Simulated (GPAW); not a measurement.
## Be2C: what the settings do to the optical spectrum

Settings are changed, step by step, from a base run on Be2C. The cell comes from an older database entry, whose edges can differ from later determinations, mostly by under a per cent.

Method: DFT, PBE, plane-wave PAW (GPAW data sets), scalar-relativistic, RPA, optical limit, in GPAW 26.7.0.

The database entry behind the starting cell differs from later determinations by our own check (0.1 to 0.3 % short, probably kX units), so it need not match the best structure at ambient conditions.

### 1. Set-up

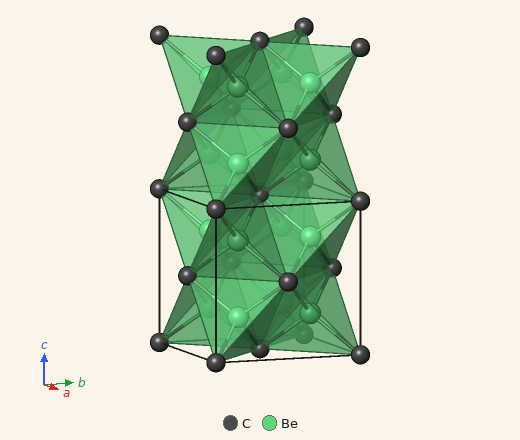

The starting structure, seen slightly off an axis (carbon dark grey, beryllium green). 1×1×2 cells are drawn. This picture shows the conventional cell, with its axes. Some periodic images of atoms are drawn too.

### 2. Ground state

The self-consistent density comes first; it also tells whether there is a gap, which decides the occupations and the need for a Drude term.

This step: DFT, PBE, plane-wave PAW (GPAW data sets), scalar-relativistic, ground state (GPAW 26.7.0).

The input, gs.py:

```python
from ase import Atoms
from ase.dft.bandgap import bandgap
from gpaw import GPAW, PW, FermiDirac

atoms = Atoms(['C', 'Be', 'Be'],
              cell=[[0.000000000000, 2.165000000000, 2.165000000000],
                    [2.165000000000, 0.000000000000, 2.165000000000],
                    [2.165000000000, 2.165000000000, 0.000000000000]],
              scaled_positions=[[0.000000000000, 0.000000000000, 0.000000000000],
                                [0.750000000000, 0.750000000000, 0.750000000000],
                                [0.250000000000, 0.250000000000, 0.250000000000]],
              pbc=[True, True, True])
atoms.calc = GPAW(mode=PW(400), xc='PBE', kpts={'size': (9, 9, 9), 'gamma': True},
                  occupations=FermiDirac(0.05), maxiter=150, txt='gs.txt')
print('energy (eV)', atoms.get_potential_energy())
print('Fermi level (eV)', atoms.calc.get_fermi_level())
print('valence electrons', atoms.calc.get_number_of_electrons())
print('gap (eV)', bandgap(atoms.calc, output=None)[0])
print('direct gap (eV)', bandgap(atoms.calc, direct=True, output=None)[0])
atoms.calc.write('gs.gpw')
```

Run with:

```console
> OMP_NUM_THREADS=1 python gs.py
```

Numbers of over 12 decimals in the logs are rounded to 6 here.

Log:

```text
__  _  _
 | _ |_)|_||  |
 |__||  | ||/\| - 26.7.0

Versions:
  Python: 3.12.14
  ASE:    3.29.0
  Numpy:  2.5.5
  Scipy:  1.18.1
  Libxc:  7.0.0

Input parameters:
  mode=PW(ecut=400.0),
  kpts=MonkhorstPack(size=(9, 9, 9), gamma=True),
  maxiter=150,
  occupations=Occupations(name='fermi-dirac', width=0.05, fixmagmom=False),
  xc=XC(name='PBE')

Diagonalizing LCAO Hamiltonian
Converting LCAO to pw mode

[...]
|          7 |        15.464 |     0.000 |
|          8 |        21.959 |     0.000 |

Gap: 1.278 eV
Transition (v -> c):
  (s=0, k=0, n=3, [0.00, 0.00, 0.00]) -> (s=0, k=30, n=4, [0.44, 0.44, 0.00])
Direct/indirect transitions are different
Direct gap: 4.090 eV
Transition at: (s=0, k=0, n=3, [0.00, 0.00, 0.00])

--- standard output ---
energy (eV) -17.153228
Fermi level (eV) 9.408276
valence electrons 8.0
gap (eV) 1.277969
direct gap (eV) 4.089974
[key lines of the parts left out:]
Converged in 8 steps
Free energy:     -17.153228
dipole moment: (-8.575330, -8.575330, -8.575330)  # |e|*Ang
```

Wall time 5 s (1 thread of Intel Xeon Platinum 8375C at 2.90GHz (Ice Lake), shared host); peak memory 0.12 GiB.

Read-outs, printed or worked out from the files:

- energy: -17.15 eV
- Fermi energy: 9.408 eV
- gap on the k-mesh: 1.278 eV
- direct gap on the mesh: 4.090 eV
- electrons: 8

There is a gap, 1.28 eV on this mesh (points off the mesh can give less), so no carriers' term is needed.

### 3. Bands for the response

The response needs many more empty bands than the density does.

This step: DFT, PBE, plane-wave PAW (GPAW data sets), scalar-relativistic, bands at fixed density (GPAW 26.7.0).

The input, nscf.py:

```python
from ase.dft.bandgap import bandgap
from gpaw import GPAW, FermiDirac

calc = GPAW('gs.gpw').fixed_density(kpts={'size': (16, 16, 16), 'gamma': True}, nbands=23, convergence={'bands': 17},
                                    occupations=FermiDirac(0.001), txt='nscf.txt')
print('gap (eV)', bandgap(calc, output=None)[0])
print('direct gap (eV)', bandgap(calc, direct=True, output=None)[0])
print('top band over the Fermi level (eV)', min(calc.get_eigenvalues(kpt=k)[16] for k in range(len(calc.get_ibz_k_points()))) - calc.get_fermi_level())
calc.write('full.gpw', mode='all')
```

Run with:

```console
> OMP_NUM_THREADS=1 python nscf.py
```

Log:

```text
Diagonalizing LCAO Hamiltonian
Converting LCAO to pw mode
convergence criteria:
- Maximum integral of absolute [eigenst]ate change: 4e-08 eV^2 / valence electron
maximum number of iterations: 150

SCF iterations
|iter     |      energy | eigst |  dens |
|iter:   1||             | +2.56 |       |
|iter:   2||             | +0.76 |       |
|iter:   3||             | -1.28 |       |
|iter:   4||             | -2.75 |       |
|iter:   5||             | -4.58 |       |
|iter:   6||             | -6.04 |       |
|iter:   7||             | -7.50c|       |
SCF steps: 7
  __  _  _
 | _ |_)|_||  |
 |__||  | ||/\| - 26.7.0

Versions:
  Python: 3.12.14
  ASE:    3.29.0
  Numpy:  2.5.5
  Scipy:  1.18.1
  Libxc:  7.0.0

Input parameters:
  mode=PW(ecut=400.0),
  convergence={'bands': 17},
  gpts=array([15, 15, 15]),
  kpts=MonkhorstPack(size=(16, 16, 16), gamma=True),
  maxiter=150,
  nbands=23,
  occupations=Occupations(name='fermi-dirac', width=0.001, fixmagmom=False),
  parallel={},
  xc=XC(name='PBE')

--- standard output ---
gap (eV) 1.134600
direct gap (eV) 4.089974
top band over the Fermi level (eV) 26.134939
```

Elapsed: 18 s, on 1 thread; peak memory 0.16 GiB.

Numbers from this step:

- gap on the k-mesh: 1.135 eV

### 4. Dielectric function, RPA

Local fields let the induced charge screen the field inside the cell, which as a rule lowers ε, most along directions where the density is uneven.

This step: DFT, PBE, plane-wave PAW (GPAW data sets), scalar-relativistic, RPA, optical limit (GPAW 26.7.0).

The input, df.py:

```python
from gpaw.response.df import DielectricFunction

df = DielectricFunction('full.gpw', frequencies={'type': 'nonlinear', 'domega0': 0.03, 'omega2': 8},
                        ecut=50,
                        eta=0.15,
                        nbands=17,
                        txt='df.txt')
for direction in ['x']:
    df.get_dielectric_function(xc='RPA', direction=direction, filename=f'df_{direction}.csv')
```

Run with:

```console
> OMP_NUM_THREADS=1 python df.py
```

Log:

```text
Using integrator: PointIntegrator
NonLinearFrequencyDescriptor(from 0.000 to 50.231 eV, 466 points)
Nonperiodic BCs:  [False False False]
Using integrator: PointIntegrator
NonLinearFrequencyDescriptor(from 0.000 to 50.231 eV, 466 points)
Nonperiodic BCs:  [False False False]

Calculating chi0 body with:
    Ground state adapter containing:
    Number of spins: 1
    Number of kpoints: 4096
    Number of irreducible kpoints: 145
    Number of completely occupied states: 4
    Number of partially occupied states: 4

    Linear response parametrization:
    q_c: [0.0, 0.0, 0.0]
[...]
Calculating chi0 optical extensions with:
    Ground state adapter containing:
    Number of spins: 1
    Number of kpoints: 4096
    Number of irreducible kpoints: 145
    Number of completely occupied states: 4
    Number of partially occupied states: 4

    Linear response parametrization:
    Number of frequency points: 466
    Planewave cutoff: 50.0
    Number of bands: 17
    Number of planewaves: 15
    Broadening (eta): 0.15
Integrating chi0 head and wings.

Symmetries of q_c:
    Direct symmetries (Uq -> q): 48
    Indirect symmetries (TUq -> q): 0
In total 48 allowed symmetries.

145 groups of equivalent kpoints. 96.4599609375% reduction.

Integral kind: spectral function wings
```

It took 4.1 s on 1 thread; peak memory 0.17 GiB.

Read-outs, printed or worked out from the files:

```
electronic dielectric constant ε∞, mean over x, y and z (by symmetry where fewer were run) : 6.663
main peak of Im epsilon, first axis                                                        : 7.374 eV
```

Values under the direct gap are tails of Lorentzian lines. Im ε, E ∥ x against photon energy; read off at these points:

```
photon energy (eV)  Im ε, E ∥ x
               0.0            0
               1.0       0.0313
               2.0       0.0726
               3.0        0.149
               4.0        0.609
               5.0         2.89
               6.0         5.10
               7.0         16.3
               7.4         21.3
               8.0         17.3
               9.0         9.24
              10.0         5.78
              11.0         4.69
              12.0         3.53
              13.0         1.84
              14.0         1.89
              15.0         1.07
              16.0        0.932
              17.0        0.635
              18.0        0.541
              19.0        0.473
```

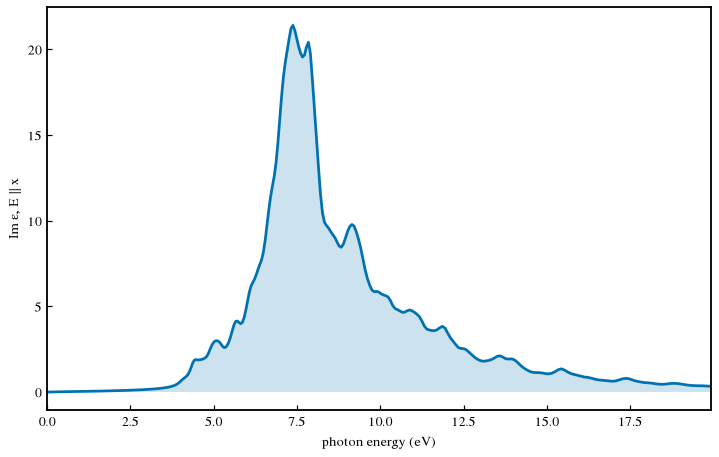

Im ε, E ∥ x, plotted against photon energy.

The Im ε, E ∥ x has its highest peak at 7.38 eV. 

### 5. ALDA kernel

ALDA on top of RPA lets exchange and correlation respond too.

This step: DFT, PBE, plane-wave PAW (GPAW data sets), scalar-relativistic, linear-response TDDFT with the ALDA kernel, optical limit (GPAW 26.7.0).

df.py, as its differences from that of step 4:

```diff
@@ -8,2 +8,2 @@
 for direction in ['x']:
-    df.get_dielectric_function(xc='RPA', direction=direction, filename=f'df_{direction}.csv')
+    df.get_dielectric_function(xc='ALDA', direction=direction, filename=f'df_{direction}.csv')
```

Run with:

```console
> OMP_NUM_THREADS=1 python df.py
```

Log:

```text
Using integrator: PointIntegrator
NonLinearFrequencyDescriptor(from 0.000 to 50.231 eV, 466 points)
Nonperiodic BCs:  [False False False]
Using integrator: PointIntegrator
NonLinearFrequencyDescriptor(from 0.000 to 50.231 eV, 466 points)
Nonperiodic BCs:  [False False False]

Calculating chi0 body with:
    Ground state adapter containing:
    Number of spins: 1
    Number of kpoints: 4096
    Number of irreducible kpoints: 145
    Number of completely occupied states: 4
    Number of partially occupied states: 4

    Linear response parametrization:
    q_c: [0.0, 0.0, 0.0]
[...]
Calculating chi0 optical extensions with:
    Ground state adapter containing:
    Number of spins: 1
    Number of kpoints: 4096
    Number of irreducible kpoints: 145
    Number of completely occupied states: 4
    Number of partially occupied states: 4

    Linear response parametrization:
    Number of frequency points: 466
    Planewave cutoff: 50.0
    Number of bands: 17
    Number of planewaves: 15
    Broadening (eta): 0.15
Integrating chi0 head and wings.

Symmetries of q_c:
    Direct symmetries (Uq -> q): 48
    Indirect symmetries (TUq -> q): 0
In total 48 allowed symmetries.

145 groups of equivalent kpoints. 96.4599609375% reduction.

Integral kind: spectral function wings
```

The job ended after 4.4 s (1 thread; peak memory 0.22 GiB).

Read-outs, printed or worked out from the files:

- electronic dielectric constant ε∞, mean over x, y and z (by symmetry where fewer were run): 6.770
- main peak of Im epsilon, first axis: 7.368 eV

The Im ε has structure finer than the step of the table below, so its rows give means over 2 eV, whole bins alone (the curve runs from 0 to 19.9 eV). Peaks (eV: height): base run 7.4: 21.4; ALDA kernel 7.4: 22.3.

The runs together. The Im ε by photon energy; means over each step:

```
photon energy (eV)  base run  ALDA kernel
                 2    0.0781       0.0805
                 4     0.981         1.01
                 6      6.37         6.70
                 8      15.1         15.4
                10      6.37         6.31
                12      3.22         3.18
                14      1.63         1.60
                16     0.948        0.929
                18     0.582        0.570
```

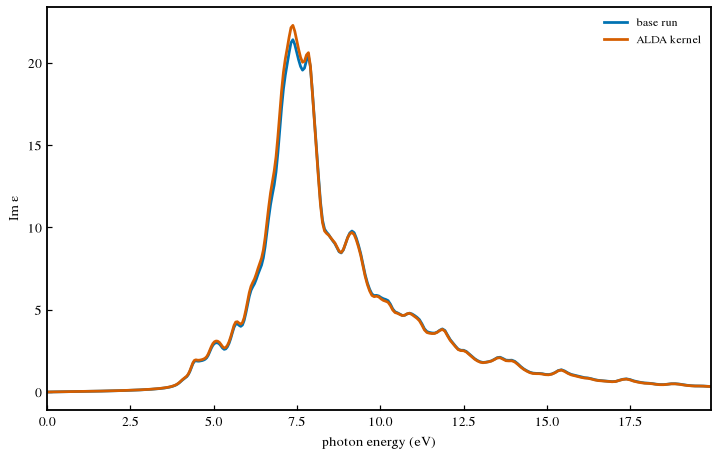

Im ε, plotted against photon energy.

ε∞ goes from 6.66 to 6.77 and the main peak stays at 7.37 eV, at about the same cost with the bands' step included (this step alone took 4.4 s, against 4.1 s).

### 6. Local-field cutoff, 20 eV

Local fields come from the short-wavelength part of the response; the cutoff sets how many plane waves describe it.

This step: DFT, PBE, plane-wave PAW (GPAW data sets), scalar-relativistic, RPA, optical limit (GPAW 26.7.0).

The input, df.py:

```python
from gpaw.response.df import DielectricFunction

df = DielectricFunction('full.gpw', frequencies={'type': 'nonlinear', 'domega0': 0.03, 'omega2': 8},
                        ecut=20,
                        eta=0.15,
                        nbands=17,
                        txt='df.txt')
for direction in ['x']:
    df.get_dielectric_function(xc='RPA', direction=direction, filename=f'df_{direction}.csv')
```

Run with:

```console
> OMP_NUM_THREADS=1 python df.py
```

Log:

```text
Using integrator: PointIntegrator
NonLinearFrequencyDescriptor(from 0.000 to 50.231 eV, 466 points)
Nonperiodic BCs:  [False False False]
Using integrator: PointIntegrator
NonLinearFrequencyDescriptor(from 0.000 to 50.231 eV, 466 points)
Nonperiodic BCs:  [False False False]

Calculating chi0 body with:
    Ground state adapter containing:
    Number of spins: 1
    Number of kpoints: 4096
    Number of irreducible kpoints: 145
    Number of completely occupied states: 4
    Number of partially occupied states: 4

    Linear response parametrization:
    q_c: [0.0, 0.0, 0.0]
[...]
Calculating chi0 optical extensions with:
    Ground state adapter containing:
    Number of spins: 1
    Number of kpoints: 4096
    Number of irreducible kpoints: 145
    Number of completely occupied states: 4
    Number of partially occupied states: 4

    Linear response parametrization:
    Number of frequency points: 466
    Planewave cutoff: 20.0
    Number of bands: 17
    Number of planewaves: 1
    Broadening (eta): 0.15
Integrating chi0 head and wings.

Symmetries of q_c:
    Direct symmetries (Uq -> q): 48
    Indirect symmetries (TUq -> q): 0
In total 48 allowed symmetries.

145 groups of equivalent kpoints. 96.4599609375% reduction.

Integral kind: spectral function wings
```

It took 5.1 s on 1 thread; peak memory 0.17 GiB.

This step gave:

| Item | Value |
| --- | --- |
| electronic dielectric constant ε∞, mean over x, y and z (by symmetry where fewer were run) | 7.108 |
| main peak of Im epsilon, first axis | 7.338 eV |

The local-field cutoff is low, so local fields may not be converged.

The Im ε has structure finer than the step of the table below, so its rows give means over 2 eV, whole bins alone (the curve runs from 0 to 19.9 eV). Peaks (eV: height): base run 7.4: 21.4; local-field cutoff, 20 eV 7.3: 24.6.

The runs together. The Im ε by photon energy; means over each step:

```
photon energy (eV)  base run  local-field cutoff, 20 eV
                 2    0.0781                     0.0888
                 4     0.981                       1.15
                 6      6.37                       7.89
                 8      15.1                       16.0
                10      6.37                       6.15
                12      3.22                       2.99
                14      1.63                       1.50
                16     0.948                      0.853
                18     0.582                      0.528
```

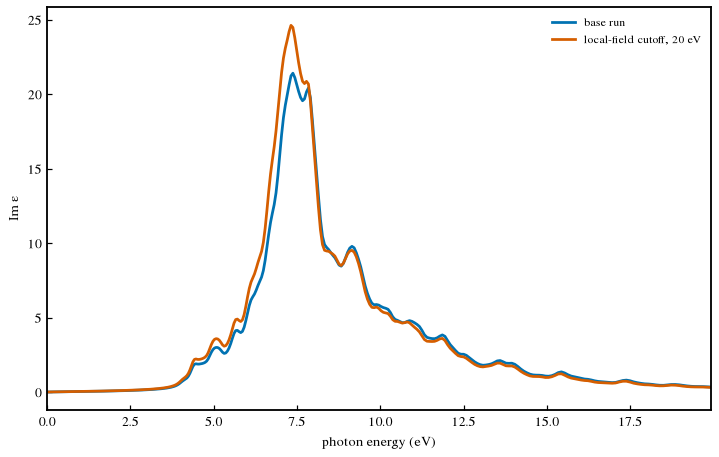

Im ε, plotted against photon energy.

ε∞ goes from 6.66 to 7.11 and the main peak goes from 7.37 to 7.34 eV, at about the same cost with the bands' step included (this step alone took 5.1 s, against 4.1 s).

### 7. Tetrahedron sum

Tetrahedron integration interpolates energies linearly between mesh points.

df.py, as its differences from that of step 6:

```diff
@@ -3,5 +3,6 @@
 df = DielectricFunction('full.gpw', frequencies={'type': 'nonlinear', 'domega0': 0.03, 'omega2': 8},
-                        ecut=20,
+                        ecut=50,
                         eta=0.15,
                         nbands=17,
+                        integrationmode='tetrahedron integration',
                         txt='df.txt')
```

Run with:

```console
> OMP_NUM_THREADS=1 python df.py
```

Log:

```text
Using integrator: TetrahedronIntegrator
NonLinearFrequencyDescriptor(from 0.000 to 50.231 eV, 466 points)
Nonperiodic BCs:  [False False False]
Using integrator: TetrahedronIntegrator
NonLinearFrequencyDescriptor(from 0.000 to 50.231 eV, 466 points)
Nonperiodic BCs:  [False False False]

Calculating chi0 body with:
    Ground state adapter containing:
    Number of spins: 1
    Number of kpoints: 4096
    Number of irreducible kpoints: 145
    Number of completely occupied states: 4
    Number of partially occupied states: 4

    Linear response parametrization:
[...]
Calculating chi0 optical extensions with:
    Ground state adapter containing:
    Number of spins: 1
    Number of kpoints: 4096
    Number of irreducible kpoints: 145
    Number of completely occupied states: 4
    Number of partially occupied states: 4

    Linear response parametrization:
    Number of frequency points: 466
    Planewave cutoff: 50.0
    Number of bands: 17
    Number of planewaves: 15
    Broadening (eta): 0.15
Integrating chi0 head and wings.

Symmetries of q_c:
    Direct symmetries (Uq -> q): 48
    Indirect symmetries (TUq -> q): 0
In total 48 allowed symmetries.

145 groups of equivalent kpoints. 96.4599609375% reduction.
```

It took 6.6 s on 1 thread; peak memory 0.19 GiB.

This step gave:

* electronic dielectric constant ε∞, mean over x, y and z (by symmetry where fewer were run): 6.612
* main peak of Im epsilon, first axis: 7.490 eV

The tetrahedron sum gives smoother curves; where it departs from the point sum, at least one of the two isn't converged on this mesh.

(Continued in part 2 of 2.)

[Machine, clock and banner lines and Python warnings are left out of the logs.]

[Logs are printed without paths, hosts, clocks, repeated set-up lines and the standing remarks that a program may print on its own settings, such as how far it seeks lower states.]

[Hosts, paths, dates, database ids (printed as entryN), source tags and the programs' standing remarks are cut or masked in the printed files.]
